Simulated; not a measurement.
# Spin–orbit coupling in the absorption of MgTe

MgTe, hexagonal, space group P6₃mc (No. 186), a = 4.520 Å and c = 7.330 Å. Both runs use PBE on 9 × 9 × 4 k-points, for independent particles; one adds spin–orbit coupling. The plot shows ε₂ for a field along the optic axis.

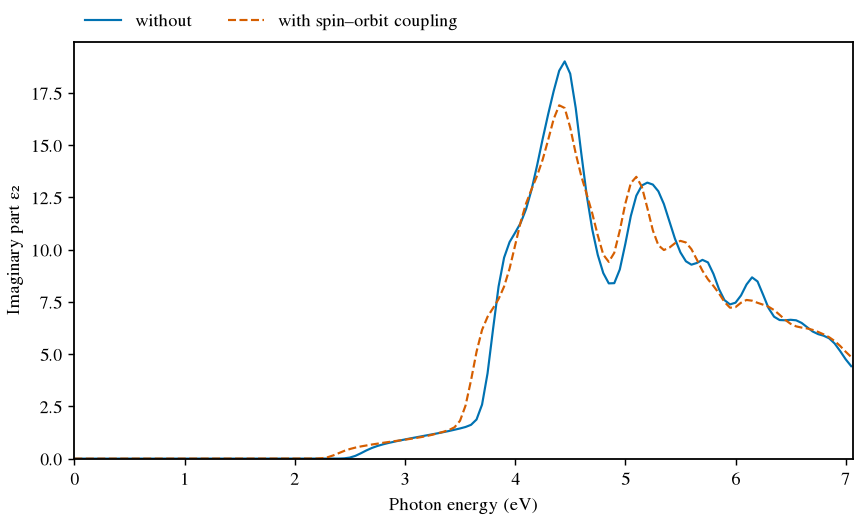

| run | smallest vertical gap (eV) | ε∞, field along the optic axis |
| --- | --- | --- |
| without | 2.56 | 6.17 |
| with spin–orbit coupling | 2.34 | 6.21 |

The coupling changes the smallest vertical gap by −0.22 eV. In the range drawn the two curves lie at most 19 % of the tallest peak apart. Small bumps can be left over from the k-mesh. Excitons are missing, so measured absorption is stronger near its onset. Local fields are left out. PBE as a rule gives too small a gap.

Values given without a source come from calculations.

Run times and hardware (SCF and optical response, MgTe, 4 atoms, k-mesh 6×6×3, cutoff 420 eV, dense mesh 9×9×4), all on 4 threads of AMD EPYC 7R13 (Zen 3), shared host:

| level | wall time |
| --- | --- |
| PBE | 64 s |
| PBE, spin-orbit | 13 min |
